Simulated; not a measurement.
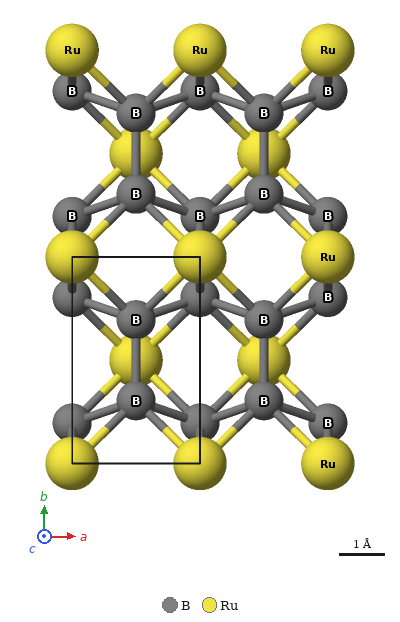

Figure 1. The input geometry (ball-and-stick view of the cell of the calculation, repeated 2 × 2 × 1, along the c axis). An atom can appear more than once, as a periodic image.

**Run report: RuB2, single-point calculation**

RuB2 (6 atoms in the cell), computed with DFT, PBE, plane waves, PAW, no spin polarisation.

The structure derives from an entry of the Crystallography Open Database.

**The program's output**
```
Engine: dft, aarch64-unknown-linux-gnu
Pseudopotentials: kind: paw
Pseudopotential: B, paw, valence charge 3, recommended cutoff 420 eV (normal), B.paw
Pseudopotential: Ru, paw, valence charge 16, recommended cutoff 420 eV (normal), Ru.paw
Functional definition: PBE
  parameter kappa = 0.804
  parameter beta = 0.06672455060314922
  exchange = pbe_x(kappa = kappa, mu = beta*pi^2/3)
  correlation = pbe_c(beta = beta)
Crystal: 6 atoms, lattice volume = 53.831 Å³
Basis set: ecut = 420 eV, 1051 PW (Γ), exchange–correlation on 40×64×60 points (8 copies of the dense FFT grid, shifted against one another)
Bands: 28, of which v1, the nominal top of the filled ones, is band 22 counted from 1 (21 counted from 0)
Symmetry: 8 space group operations
Space group: Pmmn (ITA 59), of the structure as read, at distance tolerance 3.8e-5 Å
k-points: 80 of 288
Non-local potential: B, projectors of the file, l = 0: 2, l = 1: 2, l = 2: 1
Non-local potential: Ru, projectors of the file, l = 0: 3, l = 1: 2, l = 2: 2, l = 3: 1
PAW form: soft (Blöchl's): semilocal exchange-correlation on the pseudo side does not see the compensation charge
PAW one-centre angular grid: B, 110 points (default); XC on 64 Gauss nodes
PAW one-centre angular grid: Ru, 590 points (default); XC on 64 Gauss nodes
Initial density: superposition of atomic densities (neutral atoms: chi_scale 0, normalization atom), corrected by the library's trained network
Initial wavefunctions: pseudopotential atomic-orbital guess
Functional: x = pbe(κ = 0.804, μ = 0.2195149727645171), c = pbe(β = 0.06672455060314922)
SCF iter   1: F=—  HF=-12382.770932 eV  |F-HF|=—  |Δ(HF+E_count)|=         —  Δρ=7.39e-3  dr2=1.16e-2  ethr=1.77e-3  ⟨swp⟩=6.0  Hψ=9345  notcnv=0  defer=1
preconditioner: auto → Kerker (q_TF=auto, 2.638 Å⁻¹)  [metal: Δε(μ)=0.006 eV  Ē_g=8.334 eV  σ=0.050 eV  W_gap=0.06  n_scr=14 (ndim 8)  ℏωp=26.8 eV  f_vac=0.000  D(μ)=2.11/eV (n_scr^D=14)]
SCF iter   2: F=—  HF=-12382.769890 eV  |F-HF|=—  |Δ(HF+E_count)|=   1.04e-3  Δρ=2.42e-3  dr2=3.43e-3  ethr=2.64e-5  ⟨swp⟩=2.3  Hψ=4532  notcnv=0  defer=29  κ⁻¹=1.0e0(r=1)
SCF iter   3: F=—  HF=-12382.769504 eV  |F-HF|=—  |Δ(HF+E_count)|=   3.86e-4  Δρ=9.06e-4  dr2=4.82e-4  ethr=7.80e-6  ⟨swp⟩=2.1  Hψ=3093  notcnv=0  defer=29  κ⁻¹=4.9e-1(r=2)
SCF iter   4: F=—  HF=-12382.769449 eV  |F-HF|=—  |Δ(HF+E_count)|=   5.50e-5  Δρ=1.23e-4  dr2=5.77e-6  ethr=1.09e-6  ⟨swp⟩=2.2  Hψ=3033  notcnv=0  defer=29  κ⁻¹=5.2e-3(r=3)
SCF iter   5: F=—  HF=-12382.769519 eV  |F-HF|=—  |Δ(HF+E_count)|=   7.02e-5  Δρ=3.14e-5  dr2=3.48e-7  ethr=1.31e-8  ⟨swp⟩=2.0  Hψ=3665  notcnv=0  defer=29  κ⁻¹=5.8e-5(r=4)
SCF iter   6: F=-12382.769519 eV  HF=-12382.769519 eV  |F-HF|=8.29e-10  |Δ(HF+E_count)|=   3.48e-8  Δρ=6.24e-6  dr2=1.49e-8  ethr=2.27e-10  ⟨swp⟩=4.3  Hψ=7831  notcnv=0
SCF 1 converged in 6 iterations: F = -12382.769519 eV  dr2 = 1.49e-8
  greatest PAW one-centre occupation: 0.998 electrons in one spin orbital (limit 2), on the Ru atom at site 5 (counted from 0), in its partial waves of l = 0
SCF converged after 6 iterations
Stability not checked: this state was not tested for a lower state beside it, because the mixer in use, unlike msr1, does not test its closes by its own steps (another_mixer; see scf.mixing.algorithm and scf.lower_state_search)
Free energy (F): -12382.769519 eV
Harris-Foulkes:  -12382.769519 eV  (|F-HF|=8.29e-10)
Internal energy: -12382.767145 eV  (E = F + TS)
E sigma→0 (E₀):  -12382.768332 eV
Entropy (-TS):   -0.002374 eV (-0.396 meV/atom)
Fermi energy:    17.739867 eV
--- Per-component energies (eV) ---
  E_band       = -191.369707
  E_kinetic    = 1224.530478
  E_local      = -3404.238731  (includes V_loc(G=0)·N_el)
  E_nonlocal   = 730.617041
  E_hartree    = 1172.353200
  E_xc         = -511.667991
  E_vxc        = -633.935573  (∫ρ·V_xc dr)
  E_paw        = -7235.364389  (= ΣΔE_a)
  E_vpaw       = -453.052230  (= ΣTr[D̂ρ^β])
  E_aug_tail   = -0.000406  (compensation charges beyond the density's cutoff)
  E_ewald      = -4358.996347
  E_smearing   = -0.002374  (= −TS)
  E_closure    = -0.000000  (closes the sum)
  Σ components = -12382.769519   (vs F -12382.769519, Δ=0.00e0)
--- Forces (eV/Å), atoms counted from 1 ---
  atom   1  B      0.00000000     0.00508740     0.00842595
  atom   2  B     -0.00000000    -0.00508740     0.00842595
  atom   3  B      0.00000000     0.00508740    -0.00842595
  atom   4  B     -0.00000000    -0.00508740    -0.00842595
  atom   5  Ru     0.00000000    -0.00000000    -0.00527623
  atom   6  Ru    -0.00000000     0.00000000     0.00527623
  max |Σ_I F_I| component: 2.60e-18 eV/Å
--- Stress (GPa, compression-positive) ---
        2.068130       0.000000       0.000000
        0.000000       2.040789       0.000000
        0.000000       0.000000       1.958066
  P = ⅓ Tr σ = 2.0223 GPa (20.223 kbar)
```

This output came from the following input.

**The input**
```yaml
crystal:
  lattice:
    - [2.870870304243, 0.0, 0.0]
    - [0.0, 4.638097303413, 0.0]
    - [0.0, 0.0, 4.042739817651]
  atoms:
    - { symbol: B, position: [0.0, 0.8037679182812, 0.3637363816774] }
    - { symbol: B, position: [0.0, 0.1962320817188, 0.3637363816774] }
    - { symbol: B, position: [0.5, 0.3037679182812, 0.6362636183226] }
    - { symbol: B, position: [0.5, 0.6962320817188, 0.6362636183226] }
    - { symbol: Ru, position: [0.0, -1.556084508475e-20, 0.8488774198866] }
    - { symbol: Ru, position: [0.5, 0.5, 0.1511225801134] }
basis:
  ecutwfc: 420
  ecutrho_ratio: 4
kpoints:
  mp_grid: { grid: [8, 6, 6] }
hamiltonian:
  xc: pbe
scf:
  occupations: { method: gaussian, width: 0.05 }
  mixing: { algorithm: anderson, beta: 0.9 }
output:
  forces: true
  stress: true
```

Launched with:
```bash
dft run input.yaml --threads 4 --pin off --max-ram 8192MiB --backend cpu --events-out ev --progress --plain --runs-dir out
```

**Key numbers**

| quantity | value |
| --- | --- |
| outcome | converged |
| space group (tolerance 0.01 Å) | Pmmn (59) |
| electrons treated | 44 |
| free energy | −12382.7695 eV |
| Fermi energy | 17.740 eV |
| pressure | 2.02 GPa |
| largest force (length of the vector) | 0.010 eV/Å |
| hardware | 4 threads of Arm Neoverse V1, 24 GiB of memory available, shared host |
| wall time | 1.5 s (CPU time 5.5 s) |
| peak memory | 0.39 GiB |

**Remarks**

Settings chosen away from the usual ones: scf.mixing.algorithm = "anderson", scf.mixing.beta = 0.9.
